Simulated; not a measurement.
# Settings and their price: I-4 (COD entry) Al2CdS4, size series (56 atoms)

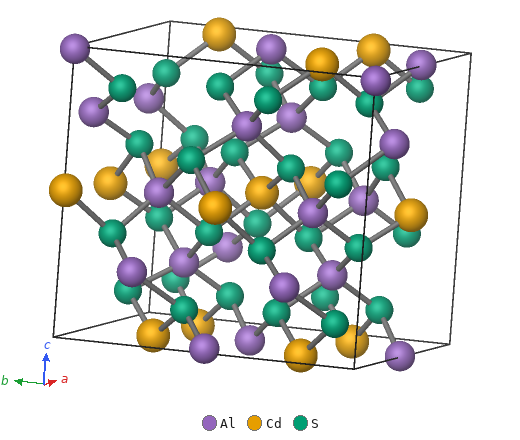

The cell (aluminium purple, cadmium orange, sulfur teal). Bonds to atoms that aren't drawn are left out. Some periodic images of atoms are drawn too.

The cell holds 56 atoms: 16 Al, 8 Cd and 32 S. Cell: a = 11.128 Å, b = 11.128 Å, c = 10.320 Å, α = 90.0°, β = 90.0°, γ = 90.0°. It derives from Al2CdS4 (I-4, COD entry), repeated 2×2×1. I-4 (COD entry) Al2CdS4 (cell 5.564, 5.564, 10.32, 90, 90, 90), 2 x 2 x 1 conventional cells; every coordinate displaced by a Gaussian of 0.08 Å.

Geometry: as built.

Reference run: Kohn-Sham DFT, RPBE, PAW (set soft_2), plane waves, cutoff 420 eV, k-mesh 3×3×3, gaussian smearing of 0.025 eV.

* r.m.s. force component: 1.189 eV/Å
* pressure: 2.595 GPa
* gap (highest filled to lowest empty level): 2.286 eV
* SCF cycles: 8
* time: 5.3 min on 4 threads of Arm Neoverse V1, shared host

**Question.** The cell is repeated and solved at Γ. How do error, time and memory go?
- plane waves, 56 atoms (1×1×1)
- support functions, 56 atoms (1×1×1)
- plane waves, 112 atoms (1×1×2)
- support functions, 112 atoms (1×1×2)

Differences are against the typed cell on a 3×3×3 mesh, which samples like Γ on 1512 atoms (r.m.s. force component 1.19 eV/Å, gap 2.29 eV). Every repeated cell is solved at Γ, and forces are averaged over the copies of each atom. Hardware: 4 threads of Arm Neoverse V1, shared host.

| atoms | repeats | basis | Δ force, r.m.s. (meV/Å) | Δ energy (meV/atom) | less plane waves of the same size (meV/atom) | gap (eV) | spread among copies (meV/Å) | SCF cycles | time | host memory (GiB) |
| --- | --- | --- | --- | --- | --- | --- | --- | --- | --- | --- |
| 56 | 1×1×1 | plane waves | 24.3 | 18.1 | - | - | - | 8 | 7.1 s | 1.2 |
| 56 | 1×1×1 | support functions | 24.3 | 17.2 | -0.85 | 2.27 | - | 11 | 63 s | 2.5 |
| 112 | 1×1×2 | plane waves | 7.30 | 5.16 | - | - | 0 | 7 | 27 s | 3.4 |
| 112 | 1×1×2 | support functions | 7.41 | 4.31 | -0.84 | 2.28 | 0 | 11 | 1.9 min | 4.7 |

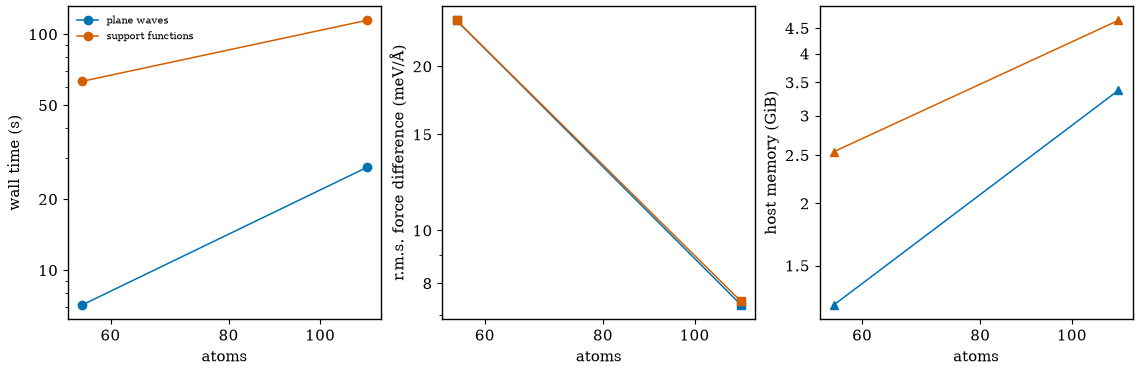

Time, error and memory against the number of atoms.

Repeating the cell at Γ samples more k-points: in plane waves the energy difference from the dense mesh goes from 18.1 meV/atom at 56 atoms to 5.16 at 112, and the force difference from 24 to 7.3 meV/Å. At equal size the support functions lie 0.84 to 0.85 meV/atom below plane waves, likely because their grid holds more waves than 420 eV; no run tests this. At the largest size the support functions' forces differ from the reference by 0.62 % of the r.m.s. force, which holds the difference of sampling between the two as well as that of the basis. In some support-function runs the search for missed states was left out or partial.

[Hosts, paths, dates, database ids (printed as entryN), source tags and the programs' standing remarks are cut or masked in the printed files.]
